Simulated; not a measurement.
# The interstitial Mg_i (void) in AlN (F-43m) at charge +1, part 2 of 2

Aim: the structure, spin and electronic states of Mg_i (void) in AlN (F-43m) with charge +1. The model is a cell of 54 host atoms with 1 Mg put in.

Plane-wave PAW DFT, r2SCAN; relaxation and single points of a defect supercell at fixed charge in a uniform background.

So far: Starting point; Geometry, r2SCAN.

## Step 2: Geometry, r2SCAN (continued)

Level of this step: plane-wave PAW DFT, r2SCAN; relaxation of all atoms of a defect supercell at fixed charge in a uniform background; PAW set soft_1.

Step by step:

| step | energy less that of the first step (eV) | largest force component (eV/Å) |
| --- | --- | --- |
| 1 | 0.0000 | 7.2125 |
| 2 | -3.8897 | 3.2213 |
| 3 | -4.6905 | 2.1318 |
| 4 | -5.1894 | 0.8882 |
| 5 | -5.2678 | 0.2080 |
| 6 | -5.2756 | 0.0811 |
| 7 | -5.2768 | 0.0200 |
| 8 | -5.2769 | 0.0052 |

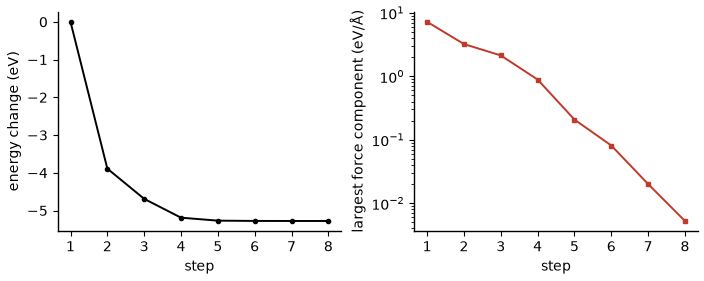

Energy and largest force along the relaxation.

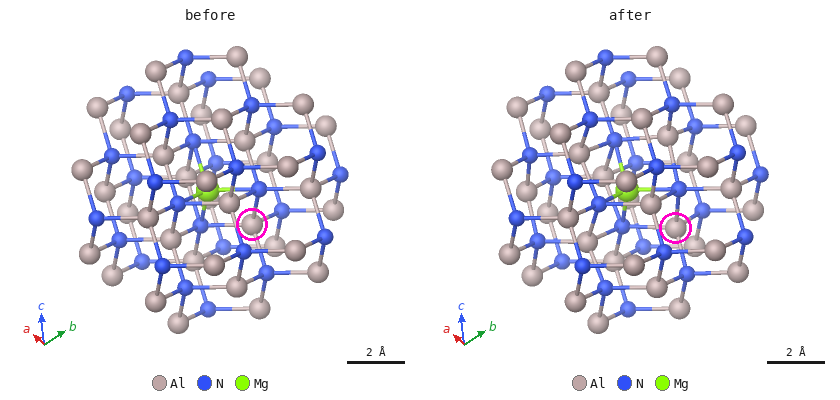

Before and after: the atoms that start within 5 Å of the centre. Al5, which moves most, is ringed if it is among them.

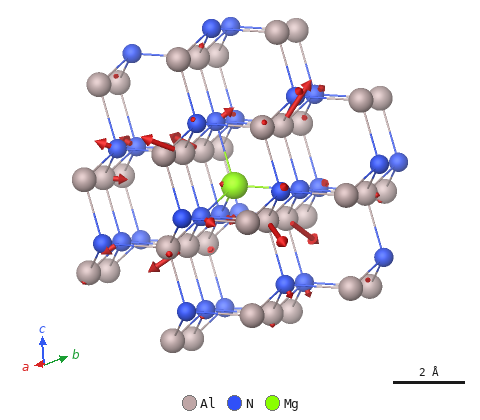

Displacements in the relaxation from the typed sites near the centre, exaggerated, the mean shift taken out; the longest in the cell stands for 0.20 Å.

The atoms that moved most (Å, from the sites as typed, ahead of the random displacement, the mean shift of all atoms taken out):

| atom | dx | dy | dz | length |
| --- | --- | --- | --- | --- |
| Al5 | -0.015 | -0.200 | -0.015 | 0.201 |
| Al23 | -0.012 | 0.013 | 0.199 | 0.199 |
| Al1 | 0.198 | 0.013 | -0.012 | 0.199 |
| Al31 | -0.039 | 0.159 | -0.039 | 0.169 |
| Al35 | -0.160 | 0.033 | -0.040 | 0.169 |
| Al13 | -0.040 | 0.033 | -0.160 | 0.168 |
| N26 | -0.021 | 0.072 | -0.021 | 0.078 |
| N30 | -0.069 | 0.021 | -0.016 | 0.074 |

The largest force component ends at 0.0052 eV/Å, within the tolerance of 0.02 eV/Å. The energy fell by 5.28 eV, counted from the randomly displaced start.

Neighbours of Mg55 at the end:

| atom | distance (Å) |
| --- | --- |
| N6 | 1.905 |
| N36 | 1.911 |
| N14 | 1.911 |
| N18 | 1.913 |
| Al31 | 2.331 |
| Al35 | 2.335 |
| Al13 | 2.336 |
| Al23 | 2.393 |
| Al1 | 2.393 |
| Al5 | 2.398 |

## Step 3: Single point on the relaxed structure

Defect states can disperse in a cell of this size, so the energy is taken again at a 2×2×2 shifted mesh, on the relaxed structure. This run also reports how far each state near the gap is spread, and the spin density at the nuclei.

The sampling is now a 2×2×2 shifted mesh.

The input, qp1_M1.point/input.yaml:

```yaml
crystal:
  checkpoint: "../qp1_M1.relax.run"
  host: checkpoint
total_charge: 1
basis:
  ecutwfc: 500
  xc_grid: 2
hamiltonian:
  xc: r2scan
  pseudopotentials: { kind: paw, paw: { folder: soft_1 } }
kpoints:
  mp_grid: { grid: [2, 2, 2], shift: [0.5, 0.5, 0.5] }
magnetization:
  spin_polarized: true
  initial_magnetization: 1
  spin_locking: { lock_magnetization: hard }
scf:
  occupations: { method: fermi_dirac, width: 0.01 }
  max_iter: 60
output:
  forces: true
  eigenvalues: true
  charged_corrections:
    epsilon: 4.64
    static_epsilon: 8.51
    defect_position: [0.166667, 0.833333, 0.833333]
  eigenstates: { localisation: true }
  populations: true
  efg: {}
checkpoint:
  read: "../qp1_M1.relax.run"
  write: "../qp1_M1.point.run"
  compress: false
  write_wavefunctions: false
  write_every: 100000
```

Launch:

```
dft run input.yaml --threads 4 --pin off --max-ram 7536MiB --backend cpu --events-out ev --progress --plain --runs-dir out
```

Numbers of over 12 decimals in the logs are rounded to 6 here.

Output:

```text
[...]
crystal.checkpoint: the structure is that of <dir>, a `relax` run, at its step 8: its result, under r2scan at a charge of 1 e; 55 atoms read, 0 with a starting moment; crystal.structure_sha256 for this input is
[...]
Crystal: 55 atoms, lattice volume = 563.102 Å³
Basis set: ecut = 500 eV, 14331 PW (Γ), exchange–correlation on 144×144×144 points (8 copies of the dense FFT grid, shifted against one another)
Bands: 168, of which v1, the nominal top of the filled ones, is band 113 counted from 1 (112 counted from 0)
Symmetry: 1 space group operations
[...]
k-points: 4 of 8 (time reversal used)
[...]
Stability of the state it starts from, as read at its close in the collinear treatment: not read, because the mixer in use, unlike msr1, does not test its closes by its own steps (another_mixer); its run was given moments
Starting moments: Σ|m| = 1 μB on 55 of 55 sites; this step starts from the density that it was given
[...]
SCF iter  11: F=-26997.238422 eV  HF=-26997.238422 eV  |F-HF|=1.86e-9  |Δ(HF+E_count)|=   5.87e-9  Δρ=1.36e-6 (↑1.36e-6 ↓1.34e-6)  dr2=2.75e-8  dr2_τ=2.97e-10  dr2_m=1.82e-10  M=1.000 μB ∫|m|=1.085 μB  ethr=3.40e-11  ⟨swp⟩=3.0  Hψ=2794  notcnv=0
SCF 1 converged in 11 iterations: F = -26997.238422 eV  dr2 = 2.75e-8
[...]
this state was not tested for a lower state beside it, because the mixer in use, unlike msr1, does not test its closes by its own steps (another_mixer; see scf.mixing.algorithm and scf.lower_state_search)
SCF converged after 11 iterations
Magnetization: 1.0000 μB (113.0000 up, 112.0000 down)
Absolute magnetization: 1.0829 μB (∫|ρ↑−ρ↓|, with the PAW one-centre terms)
[...]
Per-site moments (μB) at R_I (Å): [(0.00301356, 0.750717), (0.000779098, 0.752647), (0.00134493, 0.776091), [... 52 left out ...]
Free energy (F): -26997.238422 eV
[...]
Internal energy: -26997.238422 eV  (E = F + TS)
E sigma→0 (E₀):  -26997.238422 eV
Fermi energy:    11.096461 (↑ 11.302352, ↓ 9.053676) eV
[...]
--- Forces (eV/Å), atoms counted from 1 ---
  atom   1  Al     0.07435412    -0.09229839     0.14215514
  atom   2  N     -0.04773101    -0.01946809    -0.06310085
  [... 3 atoms left out ...]
  atom   6  N      0.00691080    -0.04645224     0.00702154
  [... 6 atoms left out ...]
  atom  13  Al     0.34167226    -0.25421343    -0.37776216
  atom  14  N     -0.44859049     0.06506571    -0.03306562
  [... 3 atoms left out ...]
  atom  18  N     -0.07018221     0.39924297    -0.06591248
  [... 4 atoms left out ...]
  atom  23  Al     0.13944857    -0.09348411     0.07734088
  [... 7 atoms left out ...]
  atom  31  Al     0.32089164     0.41836630     0.32250601
  [... 3 atoms left out ...]
  atom  35  Al    -0.37781194    -0.25723487     0.34333940
  atom  36  N     -0.03492744     0.06487700    -0.45145751
  [... 18 atoms left out ...]
  atom  55  Mg     0.21109967    -0.27762004     0.20496240
  max |Σ_I F_I| component: 2.05e-2 eV/Å
--- PAW observables at the nuclei: V_zz in 10²¹ V/m², potentials from the cell's mean, atoms counted from 1 ---
  atom   1  Al V_zz =    -3.533360   η = 0.7650   by run symmetry: allowed
            electrostatic potential = -1231.017951 V   contact ρ = 10108.708168 e/Å³   contact ρ_s (e/Å³): all electrons +0.057432, valence +0.055150
  [... 8 lines on atoms farther from the defect left out ...]
  atom   6  N  V_zz =    -0.926595   η = 0.0681   by run symmetry: allowed
[...]
atom  13  Al V_zz =    -3.536059   η = 0.9771   by run symmetry: allowed
[...]
atom  14  N  V_zz =    -0.888685   η = 0.1102   by run symmetry: allowed
[...]
atom  18  N  V_zz =    -0.858434   η = 0.1471   by run symmetry: allowed
[...]
atom  23  Al V_zz =    -3.534279   η = 0.7641   by run symmetry: allowed
[...]
atom  31  Al V_zz =    -3.500866   η = 0.9971   by run symmetry: allowed
[...]
atom  35  Al V_zz =    -3.544004   η = 0.9762   by run symmetry: allowed
[...]
atom  36  N  V_zz =    -0.891345   η = 0.1100   by run symmetry: allowed
[...]
atom  55  Mg V_zz =    -0.561253   η = 0.1272   by run symmetry: allowed
[...]
--- Charged-cell corrections in eV (Makov–Payne, q = +1.000 e, ε = 4.640 of the electrons, 8.510 with the ions) ---
[...]
E_corr1          = +0.542727  (monopole, q²α_M/2εL)
  F Makov-Payne    = n/a  (the rows are of the electrons' constant alone; dft place-levels tells what screens the charge)
[...]
--- Band table (eV; the first three rows and the last of 8) ---
[...]
[... further k-points left out ...]
--- Löwdin populations: 55 sites ---
  site symbol       q [e]    m [muB]
     0     Al      1.9608     0.0295
     1      N      6.0531     0.0025
  [... 3 atoms left out ...]
     5      N      6.0954     0.0026
  [... 6 atoms left out ...]
    12     Al      2.0084     0.0771
    13      N      6.0908     0.0163
  [... 3 atoms left out ...]
    17      N      6.0910     0.0157
  [... 4 atoms left out ...]
    22     Al      1.9608     0.0295
  [... 7 atoms left out ...]
    30     Al      2.0147     0.0817
  [... 3 atoms left out ...]
    34     Al      2.0087     0.0773
    35      N      6.0908     0.0163
  [... 18 atoms left out ...]
    54     Mg      8.2947     0.0050
  spilling = 0.008521 (of n_electrons = 225.000000)
```

The job ended after 1.7 min (4 threads of Arm Neoverse V2, shared host; peak memory 3 GiB; 6.6 min of CPU time).

Reading the cycles: dr2 is the Hartree energy of the density residual (eV), the measure of convergence; HF is the Harris–Foulkes estimate of the energy, which meets the free energy F at convergence.

Under r2SCAN at a 2×2×2 shifted mesh the largest force component on this structure is 0.45 eV/Å, so it isn't at rest in these settings.

From eigenstates.tsv, first k-point; energies on the run's zero. The participation number counts the atoms that a state is spread over, of 55; bands count from 0.

| spin | band | energy (eV) | occupation | participation | largest share on | share |
| --- | --- | --- | --- | --- | --- | --- |
| down | 106 | 6.581 | 1.00 | 26.9 | N20 | 0.09 |
| down | 107 | 6.588 | 1.00 | 23.6 | N20 | 0.12 |
| down | 108 | 6.660 | 1.00 | 31.6 | N50 | 0.06 |
| down | 109 | 6.661 | 1.00 | 30.0 | N20 | 0.07 |
| down | 110 | 6.893 | 1.00 | 26.5 | N44 | 0.08 |
| down | 111 | 6.902 | 1.00 | 25.8 | N40 | 0.08 |
| down | 112 | 11.857 | 0.00 | 46.0 | Al31 | 0.04 |
| down | 113 | 11.963 | 0.00 | 49.5 | Al1 | 0.03 |
| down | 114 | 12.058 | 0.00 | 49.3 | Al13 | 0.03 |
| down | 115 | 12.159 | 0.00 | 53.4 | N6 | 0.03 |
| down | 116 | 12.653 | 0.00 | 46.4 | Al31 | 0.04 |
| up | 107 | 6.584 | 1.00 | 23.1 | N20 | 0.13 |
| up | 108 | 6.655 | 1.00 | 31.3 | N50 | 0.06 |
| up | 109 | 6.655 | 1.00 | 29.9 | N20 | 0.07 |
| up | 110 | 6.887 | 1.00 | 26.3 | N44 | 0.08 |
| up | 111 | 6.897 | 1.00 | 25.6 | N40 | 0.08 |
| up | 112 | 10.991 | 1.00 | 21.2 | Mg55 | 0.08 |
| up | 113 | 11.877 | 0.00 | 49.6 | Al1 | 0.03 |
| up | 114 | 11.964 | 0.00 | 50.3 | Al5 | 0.03 |
| up | 115 | 12.069 | 0.00 | 49.8 | Al11 | 0.03 |
| up | 116 | 12.391 | 0.00 | 50.2 | Al11 | 0.04 |
| up | 117 | 12.651 | 0.00 | 46.1 | Al31 | 0.04 |

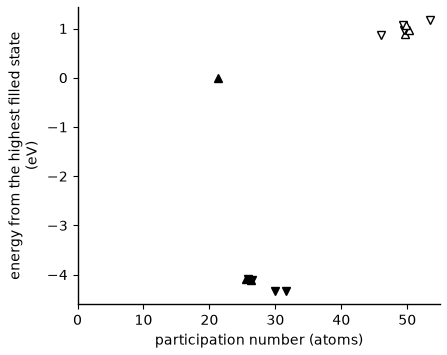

States next to the filling edge at the first k-point: energy against spread. Filled marks are occupied, open marks empty; triangles up and down are the spins.

Under r2SCAN at the first k-point of a 2×2×2 shifted mesh, the highest filled state is spin up, spread over 21 of 55 atoms, and the lowest empty one, 0.87 eV above it, is spin down, spread over 46 of 55 atoms.

Valence electrons by atom (Löwdin), nearest atoms first, with the excess over far atoms of the same element, which can also hold differences between inequivalent host sites (the log counts sites from 0):

| atom | distance from the centre (Å) | electrons | excess |
| --- | --- | --- | --- |
| Mg55 | 0.02 | 8.295 | - |
| N6 | 1.89 | 6.095 | 0.058 |
| N14 | 1.91 | 6.091 | 0.054 |
| N18 | 1.92 | 6.091 | 0.054 |
| N36 | 1.92 | 6.091 | 0.053 |
| Al13 | 2.34 | 2.008 | 0.128 |
| Al31 | 2.34 | 2.015 | 0.135 |
| Al35 | 2.35 | 2.009 | 0.129 |

The atoms' spheres hold 0.14 of the 1 μB, none over 0.02 μB.

Contact couplings A = (2/3) μ0 ge μB gN μN ρs / (2S h), for each element's most abundant magnetic isotope:

| atom | isotope | distance from the centre (Å) | contact spin density (e/Å³) | A (MHz) |
| --- | --- | --- | --- | --- |
| N36 | 14N | 1.92 | 0.398 | 19.1 |
| N14 | 14N | 1.91 | 0.398 | 19.0 |
| N18 | 14N | 1.92 | 0.386 | 18.5 |
| Al5 | 27Al | 2.39 | 0.0749 | 12.9 |
| N26 | 14N | 3.70 | 0.230 | 11.0 |
| N30 | 14N | 3.70 | 0.230 | 11.0 |
| N8 | 14N | 3.69 | 0.229 | 11.0 |
| Al31 | 27Al | 2.34 | 0.0590 | 10.2 |
| Al1 | 27Al | 2.38 | 0.0574 | 9.9 |
| Al23 | 27Al | 2.39 | 0.0574 | 9.9 |

From the caveats of place-levels on the r2SCAN run of this state at a 2×2×2 shifted mesh, each cut to its opening words:

- charge +1 (1 μB): how wide its charge is, is not read beside other atoms or cores, and a band state would take no correction
- charge +1 (1 μB): its alignment with the host at atomic sites is doubtful: the mean over the far sites moves by -0.0715 eV from their farther parts to their nearer, more than [...]
- charge +1 (1 μB): the host's ions (past the first shell or, of a walk that freed a part, those that it held) aren't shown at rest: they stand up to 0.076 Å off their sites, 2.39 [...]
- charge +1 (1 μB): flagged: stability check not made

## Step 4: Summary of results

- charge: +1
- total moment: 1.00 μB, locked in the input
- energy gained in the first finished relaxation of this state as set up: 5.28 eV, from the start as set up
- largest displacement from the places given at the start: 0.20 Å
- neighbours of Mg55: N 1.90, N 1.91, N 1.91, N 1.91, Al 2.33, Al 2.34, Al 2.34, Al 2.39, Al 2.39 Å
- highest filled state at the first k-point: spin up, spread over 21 of 55 atoms
- lowest empty state at the first k-point: 0.87 eV above it, spin down, spread over 46 of 55 atoms

What this shows: At charge +1 the cell relaxes by 5.28 eV from its start (a figure that depends in part on that start) in its first finished relaxation; after the last one (r2SCAN) atoms stand up to 0.20 Å from the places given at the start; at the first k-point the highest filled state is spread over 21 of 55 atoms and the lowest empty one lies 0.87 eV above it. place-levels (r2SCAN) holds charge +1 at 1 μB, and puts (+2/+1) at 3.66 eV and (+1/0) at 4.30 eV above the valence top, with a gap of 3.92 eV. The energy fell by 5.277 eV from the randomly displaced start; against the sites as typed, Al5 ends farthest off, by 0.20 Å, once the mean shift is taken out. Against a neutral run at the same places, place-levels reads the difference in charge as wide (2.89 Å where it is widest against the cell, wide from 1.31 Å); the carrier so read can be that of either run. Under r2SCAN the spin or a carrier reads as spread out; as far as it is, those hyperfine couplings shrink as the cell grows and aren't those of a centre alone. What this leaves open: r2SCAN makes the gap too small and tends to spread out bound carriers; force components of up to 0.45 eV/Å remain in a run at the final settings.

[Logs are printed without paths, hosts, clocks, repeated set-up lines and the standing remarks that a program may print on its own settings, such as how far it seeks lower states.]

[Hosts, paths, dates, database ids (printed as entryN), source tags and the programs' standing remarks are cut or masked in the printed files.]

[A defect's name tells the site on which it was built; relaxed atoms can leave that site.]

[For some hosts the program warned that the k-mesh of the response run may be too coarse for force constants and the static dielectric constant; such warnings are not shown here.]
